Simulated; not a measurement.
# ZrTiB4(001) (P6/mmm bulk, the cell from a database of computed structures, not from a measurement, 8 atomic planes (those closer than 0.6 Å count as one), 12 Å, B-terminated): simulated STM

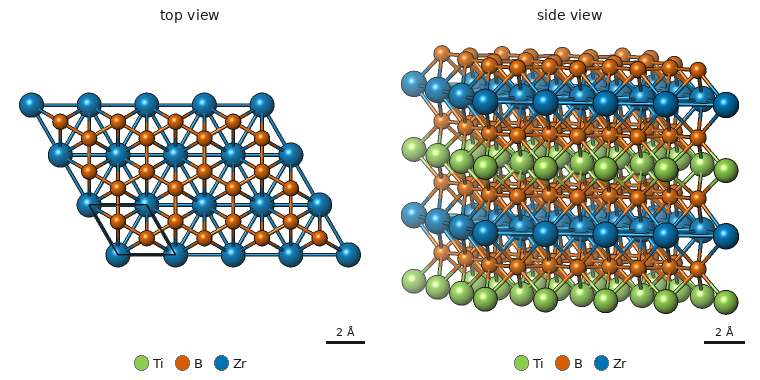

The relaxed structure from above and from the side.

All numbers here come from DFT PBEsol, scalar-relativistic, plane waves, PAW. Cutoff 420 eV, 21 × 21 k-points, Gaussian smearing 0.1 eV, dipole correction. The slab is a cut without reconstruction beyond its cell, at the source's lattice constants, with its lower half held fixed and the rest relaxed. No spin polarisation. The run warns that the functional's potential is rough in the thin density of the vacuum, where the tip is; weak contrasts and barriers may feel it.

Images follow the Tersoff–Hamann model: the current is the local density of the sample's states between the Fermi level and the bias, at the tip's centre. Bias windows are sharp sums over the levels of the k mesh.

Input

```yaml
crystal:
  lattice:
    - [3.09712469, 0.0, 0.0]
    - [-1.54856235, 2.68218866, 0.0]
    - [0.0, 0.0, 30.0020051084]
  atoms:
    - { symbol: Ti, position: [0.0, 0.0, 0.2999799503] }
    - { symbol: B, position: [0.3333333339, 0.6666666667, 0.3528762602] }
    - { symbol: B, position: [0.6666666672, 0.3333333339, 0.3528762602] }
    - { symbol: Zr, position: [0.0, 0.0, 0.4132140501] }
    - { symbol: B, position: [0.3333333339, 0.6666666667, 0.47355184] }
    - { symbol: B, position: [0.6666666672, 0.3333333339, 0.47355184] }
    - { symbol: Ti, position: [0.0, 0.0, 0.5257493723] }
    - { symbol: B, position: [0.3333333339, 0.6666666667, 0.5779780495] }
    - { symbol: B, position: [0.6666666672, 0.3333333339, 0.5779780495] }
    - { symbol: Zr, position: [0.0, 0.0, 0.6380526318] }
    - { symbol: B, position: [0.3333333339, 0.6666666667, 0.6935444286] }
    - { symbol: B, position: [0.6666666672, 0.3333333339, 0.6935444286] }
basis:
  ecutwfc: 420.0
  fft_grid_basis: typed
kpoints:
  mp_grid: { grid: [21, 21, 1] }
hamiltonian:
  xc: pbesol
  pseudopotentials: { kind: paw }
scf:
  occupations: { method: gaussian, width: 0.1 }
output:
  forces: true
  eigenvalues: true
  band_densities:
    - { e_range: [-2.0, -1.0] }
    - { e_range: [-1.0, -0.5] }
    - { e_range: [-0.5, -0.25] }
    - { e_range: [-0.25, 0.0] }
    - { e_range: [0.0, 0.25] }
    - { e_range: [0.25, 0.5] }
    - { e_range: [0.5, 1.0] }
    - { e_range: [1.0, 1.5] }
  band_residual_tolerance: 1.0e-05
  write_potential: true
  elf: true
  write_density: true
  volumetric_format: npy
efield:
  axis: 3
  dipole_correction: true
  ramp_width: 0.04
checkpoint:
  read: start.run
  write: ck
  compress: false
  write_wavefunctions: false
  write_every: 100000
```

Run with:

```sh
dft run input.yaml --threads 1 --pin off --max-ram 2211MiB --backend cpu --events-out ev --progress --plain --runs-dir out
```

Run time of this step alone (it restarts from the relaxed density): 110 s on 1 thread of Arm Neoverse V1, on a shared host, peak memory 0.72 GiB.

## 1. One image

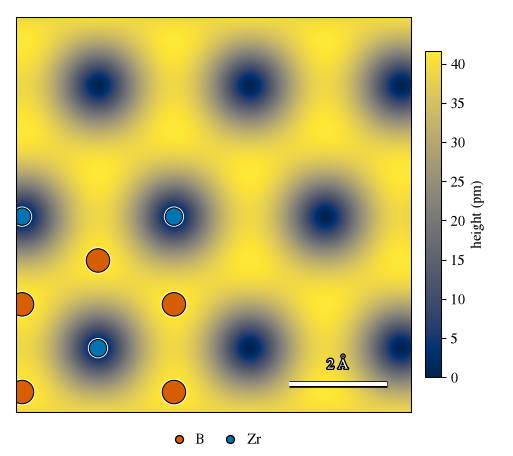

Constant-current image at a set point of 7.7 × 10⁻⁵ e/Å³ of this surface, sample bias −0.25 V. The atoms seen from above are drawn over one corner (deeper ones smaller).

What lies under the maxima and minima of this image?

Answer. The brightest spots lie over the top B atoms; the darkest points are over the sites above the Zr atoms 1.7 Å below the top plane. The corrugation is 42 pm at a mean tip height of 3.0 Å.

## 2. Approach curves

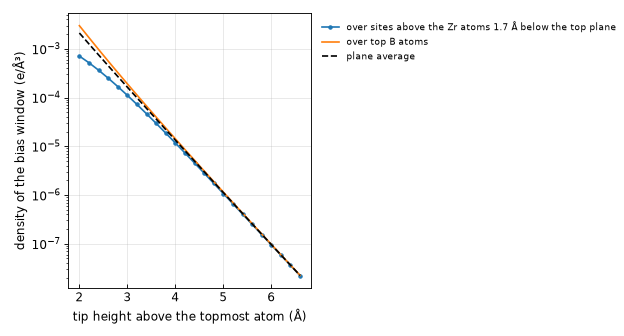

Approach curves over this surface at a sample bias of +1.50 V.

How fast does the current decay, and what apparent barrier height does that imply?

Answer. Near 4 Å the plane average falls as exp(−2.49 z/Å), a factor of 12 per ångström, which gives an apparent barrier of 5.9 eV (0.952 eV Å² times the slope squared). The vacuum level lies 6.08 eV above zero bias. The upper edge of the window lies 4.58 eV under it. The apparent barrier is above 4.58 eV. At 4 Å the 0.50 eV of states nearest the upper edge carry 41 % of the density.

## 3. States by depth

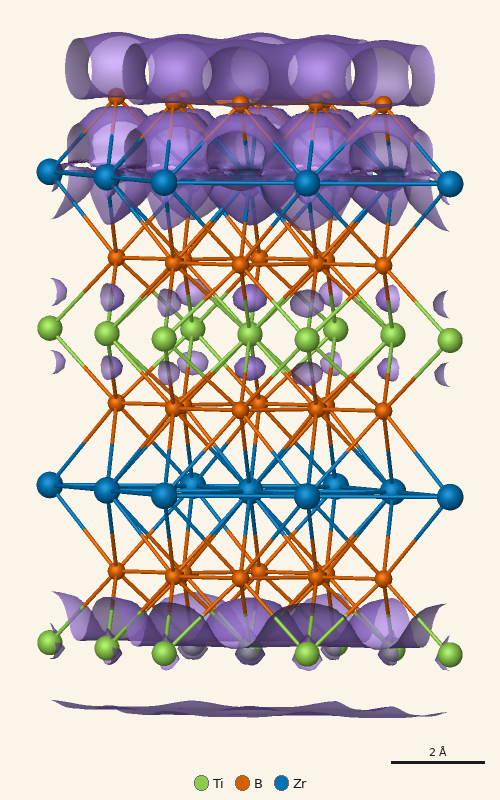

Density of all states between −0.25 and 0.00 eV (zero: the Fermi level) of this surface: purple isosurface at 1.3 × 10⁻² e/Å³, seen from the side.

The picture shows the smooth PAW orbitals' density alone, which lacks about 15 % of these states' charge, near the nuclei; the shares below count all of it.

Where in the slab do these states sit?

Answer. The window holds 1.5 states per cell. Shares by plane (space cut midway between planes), top to bottom: B (2 atoms) 25 %, Zr 13 %, B (2 atoms) 4 %, Ti 7 %, B (2 atoms) 2 %, Zr 5 %, B (2 atoms) 4 %, Ti 39 %; the outer planes' shares include the vacuum, and density in a gap between layers is shared out between the planes on either side.
